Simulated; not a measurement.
# The substitutional impurity Bi_Zn in ZnO (P6_3mc) at charge −1, part 2 of 2

One charge state (−1) of a substitutional impurity in ZnO (P6_3mc), run in a cell of 72 host atoms with 1 Zn taken out and 1 Bi put in.

Plane-wave PAW DFT, r2SCAN; relaxation and single points of a defect supercell at fixed charge in a uniform background.

So far: The structure; Relaxation, r2SCAN.

## 2. Relaxation, r2SCAN (continued)

Level of this step: plane-wave PAW DFT, r2SCAN; relaxation of all atoms of a defect supercell at fixed charge in a uniform background; PAW set soft_1.

The steps of the relaxation:

| step | energy less that of the first step (eV) | largest force component (eV/Å) |
| --- | --- | --- |
| 1 | 0.0000 | 4.9560 |
| 2 | -3.2371 | 1.4043 |
| 3 | -4.1078 | 1.0910 |
| 4 | -4.2959 | 0.4808 |
| 5 | -4.3678 | 0.2688 |
| 6 | -4.3482 | 0.8864 |
| 7 | -4.4048 | 0.0623 |
| 8 | -4.4056 | 0.1033 |
| 9 | -4.4107 | 0.0338 |
| 10 | -4.4112 | 0.0174 |

Relaxation step 6 was tried and not accepted.

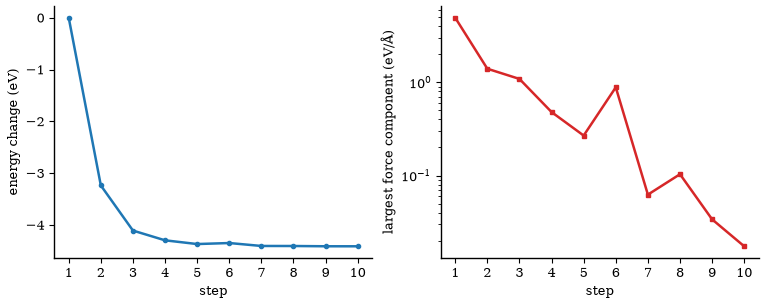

Energy and largest force along the relaxation.

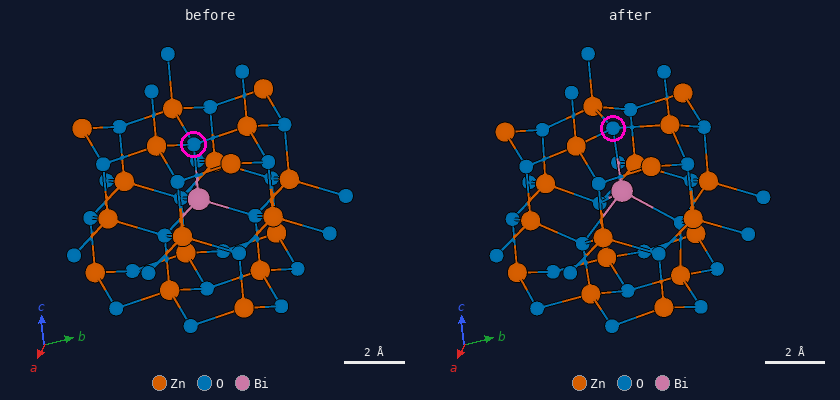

Before and after: the atoms that start within 5 Å of the centre. O40, which moves most, is ringed if it is among them.

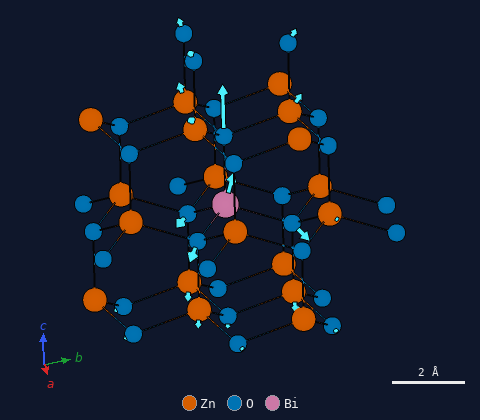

Displacements in the relaxation from the typed sites near the centre, exaggerated, the mean shift taken out; the longest in the cell stands for 0.68 Å.

The atoms that moved most (Å, from the sites as typed, ahead of the random displacement, the mean shift of all atoms taken out):

| atom | dx | dy | dz | length |
| --- | --- | --- | --- | --- |
| O40 | -0.016 | 0.000 | 0.681 | 0.681 |
| Bi38 | -0.109 | 0.099 | 0.302 | 0.336 |
| O35 | 0.165 | -0.106 | -0.197 | 0.278 |
| O43 | 0.041 | 0.188 | -0.199 | 0.276 |
| O11 | -0.123 | -0.115 | -0.181 | 0.247 |
| Zn13 | -0.109 | -0.045 | 0.150 | 0.191 |
| Zn45 | -0.013 | 0.109 | 0.152 | 0.188 |
| Zn41 | 0.015 | 0.010 | -0.175 | 0.176 |

The largest force component ends at 0.0174 eV/Å, within the tolerance of 0.02 eV/Å. The energy fell by 4.41 eV, counted from the randomly displaced start.

Neighbours of Bi38 at the end:

| atom | distance (Å) |
| --- | --- |
| O43 | 2.264 |
| O11 | 2.283 |
| O40 | 2.361 |
| O35 | 2.478 |
| Zn45 | 3.093 |
| Zn46 | 3.108 |
| Zn13 | 3.131 |
| Zn14 | 3.137 |

## 3. Single point

Defect states can disperse in a cell of this size, so the energy is taken again at a 2×2×2 shifted mesh, on the relaxed structure. This run also reports how far each state near the gap is spread, and the spin density at the nuclei.

The sampling is now a 2×2×2 shifted mesh.

The input, qm1_M2.point/input.yaml:

```yaml
crystal:
  checkpoint: "../qm1_M2.relax.run"
  host: checkpoint
total_charge: -1
basis:
  ecutwfc: 500
  xc_grid: 2
hamiltonian:
  xc: r2scan
  pseudopotentials: { kind: paw, paw: { folder: soft_1 } }
kpoints:
  mp_grid: { grid: [2, 2, 2], shift: [0.5, 0.5, 0.5] }
magnetization:
  spin_polarized: true
  initial_magnetization: 2
  spin_locking: { lock_magnetization: hard }
scf:
  occupations: { method: fermi_dirac, width: 0.01 }
  max_iter: 60
output:
  forces: true
  eigenvalues: true
  charged_corrections:
    epsilon: [5.3, 5.3, 5.34]
    static_epsilon: [10.07, 10.07, 10.93]
    defect_position: [0.444444, 0.555556, 0.500209]
  eigenstates: { localisation: true }
  populations: true
  efg: {}
  band_densities: [{ bands: [v1, v1] }, { bands: [c1, c1] }]
  write_density: true
  write_potential: true
  volumetric_format: npy
  elf: true
checkpoint:
  read: "../qm1_M2.relax.run"
  write: "../qm1_M2.point.run"
  compress: false
  write_wavefunctions: false
  write_every: 100000
```

The run is started by

```
> dft run input.yaml --threads 4 --pin off --max-ram 15073MiB --backend cpu --events-out ev --progress --plain --runs-dir out
```

Numbers of over 12 decimals in the logs are rounded to 6 here.

The program printed:

```text
[...]
crystal.checkpoint: the structure is that of <dir>, a `relax` run, at its step 10: its result, under r2scan at a charge of -1 e; 72 atoms read, 0 with a starting moment; crystal.structure_sha256 for this input is
Bi: output.efg is read without spin–orbit coupling, which moves field gradients at and beside such atoms by some per cent and up to a factor of two; PAW files take it under magnetization.noncollinear and magnetization.spin_orbit
[...]
Crystal: 72 atoms, lattice volume = 850.248 Å³
Basis set: ecut = 500 eV, 21561 PW (Γ), exchange–correlation on 144×144×160 points (8 copies of the dense FFT grid, shifted against one another)
Bands: 399, of which v1, the nominal top of the filled ones, is band 326 counted from 1 (325 counted from 0)
Symmetry: 1 space group operations
[...]
k-points: 4 of 8 (time reversal used)
[...]
Stability of the state it starts from, as read at its close in the collinear treatment: not read, because the mixer in use, unlike msr1, does not test its closes by its own steps (another_mixer); its run was given moments
Starting moments: Σ|m| = 2 μB on 72 of 72 sites; this step starts from the density that it was given
[...]
SCF iter  12: F=-149291.626387 eV  HF=-149291.626387 eV  |F-HF|=6.81e-9  |Δ(HF+E_count)|=   1.82e-8  Δρ=9.03e-7 (↑9.03e-7 ↓8.82e-7)  dr2=1.87e-8  dr2_τ=1.36e-10  dr2_m=2.35e-10  M=2.000 μB ∫|m|=2.058 μB  ethr=7.14e-12  ⟨swp⟩=7.0  Hψ=15956  notcnv=0
SCF 1 converged in 12 iterations: F = -149291.626387 eV  dr2 = 1.87e-8
[...]
this state was not tested for a lower state beside it, because the mixer in use, unlike msr1, does not test its closes by its own steps (another_mixer; see scf.mixing.algorithm and scf.lower_state_search)
SCF converged after 12 iterations
Magnetization: 2.0000 μB (327.0000 up, 325.0000 down)
Absolute magnetization: 2.0821 μB (∫|ρ↑−ρ↓|, with the PAW one-centre terms)
[...]
Per-site moments (μB) at R_I (Å): [(0.00198536, 0.807835), (0.00186517, 0.806086), (0.012973, 0.809793), [... 69 left out ...]
Free energy (F): -149291.626387 eV
[...]
Internal energy: -149291.626387 eV  (E = F + TS)
E sigma→0 (E₀):  -149291.626387 eV
Fermi energy:    9.579996 (↑ 10.043882, ↓ 8.330832) eV
[...]
--- Forces (eV/Å), atoms counted from 1 ---
  atom   1  Zn     0.00631123    -0.00281157    -0.04084435
  atom   2  Zn     0.02219495     0.00110896    -0.00382463
  [... 3 atoms left out ...]
  atom   6  Zn    -0.01350671    -0.08403577    -0.00107317
  [... 4 atoms left out ...]
  atom  11  O      0.17200177    -0.00922992     0.18196850
  [... 2 atoms left out ...]
  atom  14  Zn    -0.03647845     0.03612383     0.02536326
  [... 15 atoms left out ...]
  atom  30  Zn     0.02991309    -0.01715172     0.02223689
  [... 4 atoms left out ...]
  atom  35  O     -0.04155866     0.01814630     0.01833566
  [... 2 atoms left out ...]
  atom  38  Bi    -0.17609649     0.02190248    -0.18510629
  [... 1 atom left out ...]
  atom  40  O      0.01724202     0.05380312    -0.14753118
  [... 2 atoms left out ...]
  atom  43  O      0.07123566    -0.08581992     0.21423253
  [... 2 atoms left out ...]
  atom  46  Zn    -0.04835439     0.02630684    -0.00476267
  [... 15 atoms left out ...]
  atom  62  Zn     0.03399902    -0.01577325     0.01006064
  [... 10 atoms left out ...]
  max |Σ_I F_I| component: 1.76e-2 eV/Å
--- PAW observables at the nuclei: V_zz in 10²¹ V/m², potentials from the cell's mean, atoms counted from 1 ---
  [... 10 lines on atoms farther from the defect left out ...]
  atom   6  Zn V_zz =    -1.499170   η = 0.4381   by run symmetry: allowed
            electrostatic potential = -3946.100271 V   contact ρ = 169866.975570 e/Å³   contact ρ_s (e/Å³): all electrons +0.793596, valence +0.796664
  [... 8 lines on atoms farther from the defect left out ...]
  atom  11  O  V_zz =    +1.069655   η = 0.7023   by run symmetry: allowed
[...]
atom  14  Zn V_zz =    -1.595147   η = 0.3055   by run symmetry: allowed
[...]
atom  30  Zn V_zz =    -1.883881   η = 0.7147   by run symmetry: allowed
[...]
atom  35  O  V_zz =    -3.282473   η = 0.0437   by run symmetry: allowed
[...]
atom  38  Bi V_zz =  -101.857943   η = 0.1234   by run symmetry: allowed
[...]
atom  40  O  V_zz =    -2.720211   η = 0.5961   by run symmetry: allowed
[...]
atom  43  O  V_zz =    +1.250914   η = 0.5545   by run symmetry: allowed
[...]
atom  46  Zn V_zz =    -1.837229   η = 0.4079   by run symmetry: allowed
[...]
atom  62  Zn V_zz =    -1.926440   η = 0.6133   by run symmetry: allowed
[...]
F Makov-Payne    = n/a  (the rows are of the electrons' constant alone; dft place-levels tells what screens the charge)
[...]
--- Band table (eV; the first three rows and the last of 8) ---
[...]
[... further k-points left out ...]
--- Löwdin populations: 72 sites ---
  site symbol       q [e]    m [muB]
     0     Zn     10.5320     0.0152
     1     Zn     10.5325     0.0162
  [... 3 atoms left out ...]
     5     Zn     10.5347     0.0189
  [... 4 atoms left out ...]
    10      O      7.1726     0.0621
  [... 2 atoms left out ...]
    13     Zn     10.5367     0.0208
  [... 15 atoms left out ...]
    29     Zn     10.5330     0.0162
  [... 4 atoms left out ...]
    34      O      7.2258     0.1216
  [... 2 atoms left out ...]
    37     Bi     14.2232     0.6734
  [... 1 atom left out ...]
    39      O      7.2111     0.0545
  [... 2 atoms left out ...]
    42      O      7.1692     0.0610
  [... 2 atoms left out ...]
    45     Zn     10.5373     0.0217
  [... 15 atoms left out ...]
    61     Zn     10.5337     0.0167
  [... 10 atoms left out ...]
  spilling = 0.009179 (of n_electrons = 652.000000)
--- Band densities, each state counted as filled ---
  window                                       electrons  max residual (eV)  cut levels
  bands: [v1, v1]                    1.000000 + 1.000000             1.8e-4           0
  bands: [c1, c1]                    1.000000 + 1.000000             2.2e-4           0
```

Elapsed: 11 min, on 4 threads of Arm Neoverse V1, shared host; peak memory 8.4 GiB.

Reading the cycles: dr2 is the Hartree energy of the density residual (eV), the measure of convergence; HF is the Harris–Foulkes estimate of the energy, which meets the free energy F at convergence.

Under r2SCAN at a 2×2×2 shifted mesh the largest force component on this structure is 0.21 eV/Å, so it isn't at rest in these settings.

From eigenstates.tsv, first k-point; energies on the run's zero. The participation number counts the atoms that a state is spread over, of 72; bands count from 0.

| spin | band | energy (eV) | occupation | participation | largest share on | share |
| --- | --- | --- | --- | --- | --- | --- |
| down | 319 | 6.826 | 1.00 | 54.8 | O12 | 0.04 |
| down | 320 | 6.843 | 1.00 | 54.6 | O39 | 0.04 |
| down | 321 | 6.856 | 1.00 | 53.9 | O28 | 0.04 |
| down | 322 | 6.963 | 1.00 | 59.4 | O28 | 0.03 |
| down | 323 | 7.062 | 1.00 | 55.3 | O60 | 0.03 |
| down | 324 | 7.241 | 1.00 | 10.8 | O40 | 0.19 |
| down | 325 | 9.848 | 0.00 | 58.8 | Bi38 | 0.05 |
| down | 326 | 10.335 | 0.00 | 16.5 | Bi38 | 0.20 |
| down | 327 | 10.612 | 0.00 | 32.8 | Bi38 | 0.12 |
| down | 328 | 11.104 | 0.00 | 36.5 | Bi38 | 0.11 |
| down | 329 | 11.176 | 0.00 | 49.2 | Bi38 | 0.07 |
| up | 321 | 6.830 | 1.00 | 52.4 | O15 | 0.04 |
| up | 322 | 6.934 | 1.00 | 58.0 | O4 | 0.03 |
| up | 323 | 7.036 | 1.00 | 53.5 | O60 | 0.03 |
| up | 324 | 7.075 | 1.00 | 13.5 | O40 | 0.18 |
| up | 325 | 9.528 | 1.00 | 7.2 | Bi38 | 0.33 |
| up | 326 | 9.733 | 1.00 | 42.3 | Bi38 | 0.10 |
| up | 327 | 10.448 | 0.00 | 26.5 | Bi38 | 0.15 |
| up | 328 | 10.902 | 0.00 | 52.4 | Bi38 | 0.06 |
| up | 329 | 11.013 | 0.00 | 26.2 | Bi38 | 0.14 |
| up | 330 | 11.128 | 0.00 | 60.7 | Bi38 | 0.03 |
| up | 331 | 11.645 | 0.00 | 26.3 | Bi38 | 0.15 |

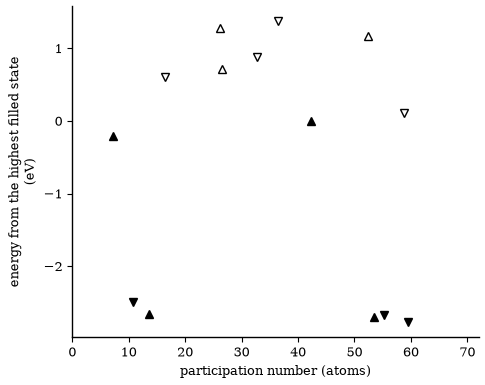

States next to the filling edge at the first k-point: energy against spread. Filled marks are occupied, open marks empty; triangles up and down are the spins.

Under r2SCAN at the first k-point of a 2×2×2 shifted mesh, the highest filled state is spin up, spread over 42 of 72 atoms, and the lowest empty one, 0.12 eV above it, is spin down, spread over 59 of 72 atoms.

Löwdin populations of the atoms near the centre, and their excess over far atoms of the same element, which can also hold differences between inequivalent host sites (the log counts sites from 0):

| atom | distance from the centre (Å) | electrons | excess |
| --- | --- | --- | --- |
| Bi38 | 0.34 | 14.223 | - |
| O11 | 2.19 | 7.173 | -0.153 |
| O43 | 2.22 | 7.169 | -0.157 |
| O35 | 2.22 | 7.226 | -0.100 |
| O40 | 2.66 | 7.211 | -0.115 |
| Zn62 | 3.22 | 10.534 | 0.000 |
| Zn14 | 3.23 | 10.537 | 0.003 |
| Zn30 | 3.23 | 10.533 | -0.001 |

The largest moments in the atoms' spheres: O35 0.11, Bi38 0.10, O11 0.06, O43 0.06, O40 0.06, O48 0.03 μB.

Contact couplings A = (2/3) μ0 ge μB gN μN ρs / (2S h), for each element's most abundant magnetic isotope:

| atom | isotope | distance from the centre (Å) | contact spin density (e/Å³) | A (MHz) |
| --- | --- | --- | --- | --- |
| Bi38 | 209Bi | 0.34 | -10.4 | -561.8 |
| O35 | 17O | 2.22 | 1.74 | -78.0 |
| O11 | 17O | 2.19 | 0.873 | -39.2 |
| O48 | 17O | 3.81 | 0.825 | -37.1 |
| O16 | 17O | 3.81 | 0.776 | -34.9 |
| O43 | 17O | 2.22 | 0.770 | -34.6 |
| O72 | 17O | 3.77 | 0.707 | -31.7 |
| O19 | 17O | 3.79 | 0.680 | -30.6 |
| O8 | 17O | 3.77 | 0.665 | -29.9 |
| O64 | 17O | 3.77 | 0.608 | -27.3 |

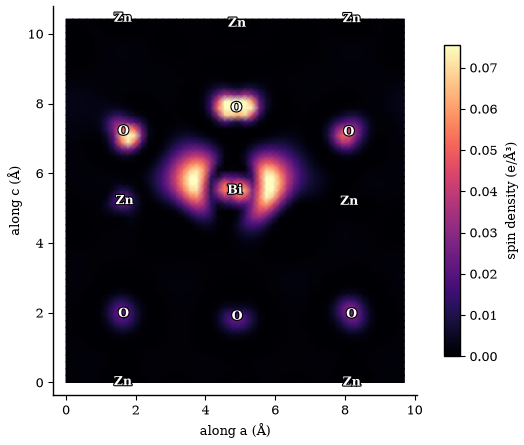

Spin density in the ac plane at fractional y = 0.556, through the centre, with atoms of Zn and O and Bi within 0.45 Å of it.

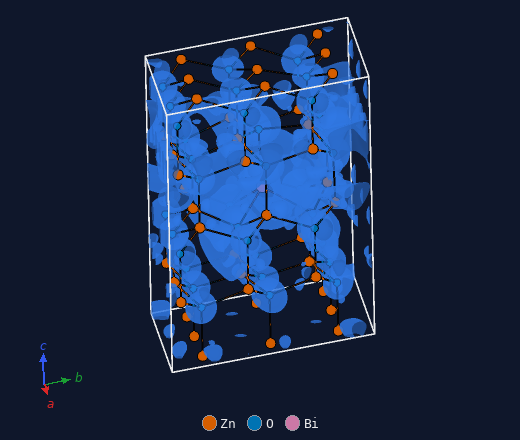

Surface of spin density = 0.0021 e/Å³, which holds about 70 % of the integral of its size.

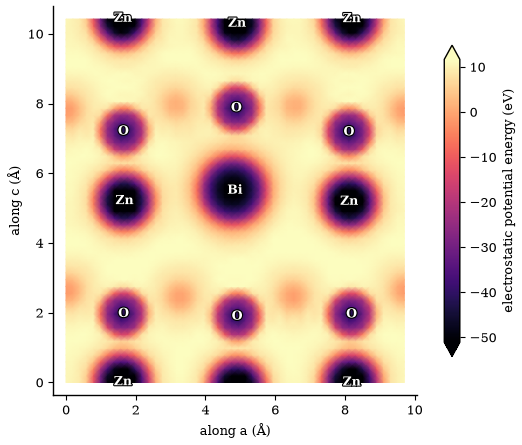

Electrostatic potential energy in the ac plane at fractional y = 0.556, through the centre, with atoms of Zn and O and Bi within 0.45 Å of it. With pseudopotentials it is smooth inside the atoms' cores, unlike the true potential.

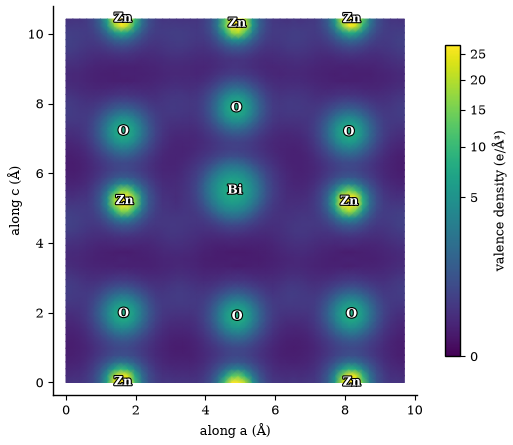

Valence density in the ac plane at fractional y = 0.556, through the centre, with atoms of Zn and O and Bi within 0.45 Å of it. It is the smooth field of the valence electrons, not physical close to the nuclei. The colour scale is stretched toward low values.

## 4. Summary of results

```json
{"charge": "−1", "total moment": "2.00 μB, locked in the input", "energy over the lowest state of this charge, uncorrected": "0.56 eV", "energy gained in the first finished relaxation of this state as set up": "4.41 eV, from the randomly displaced start", "largest displacement from the ideal sites": "0.68 Å", "neighbours of Bi38": "O 2.26, O 2.28, O 2.36, O 2.48, Zn 3.09, Zn 3.11, Zn 3.13, Zn 3.14 Å", "move of Bi38 off its site": "0.34 Å", "highest filled state at the first k-point": "spin up, spread over 42 of 72 atoms", "lowest empty state at the first k-point": "0.12 eV above it, spin down, spread over 59 of 72 atoms"}
```

**Reading.** At charge −1 the cell relaxes by 4.41 eV from its start (a figure that depends in part on that start) in its first finished relaxation; after the last one (r2SCAN) atoms stand up to 0.68 Å from the ideal sites; at the first k-point the highest filled state is spread over 42 of 72 atoms and the lowest empty one lies 0.12 eV above it. Another run of this charge, with another spin or start, lies 0.56 eV lower under r2SCAN at a 2×2×2 shifted mesh, so this is not the ground state. The energy fell by 4.411 eV from the randomly displaced start; against the sites as typed, O40 ends farthest off, by 0.68 Å, once the mean shift is taken out. Limits: r2SCAN makes the gap too small and tends to spread out bound carriers; spin–orbit coupling, which can matter with heavy atoms, is left out; force components of up to 0.21 eV/Å remain in a run at the final settings.

[Logs are printed without paths, hosts, clocks, repeated set-up lines and the standing remarks that a program may print on its own settings, such as how far it seeks lower states.]

[Hosts, paths, dates, database ids (printed as entryN), source tags and the programs' standing remarks are cut or masked in the printed files.]

[A defect's name tells the site on which it was built; relaxed atoms can leave that site.]

[For some hosts the program warned that the k-mesh of the response run may be too coarse for force constants and the static dielectric constant; such warnings are not shown here.]
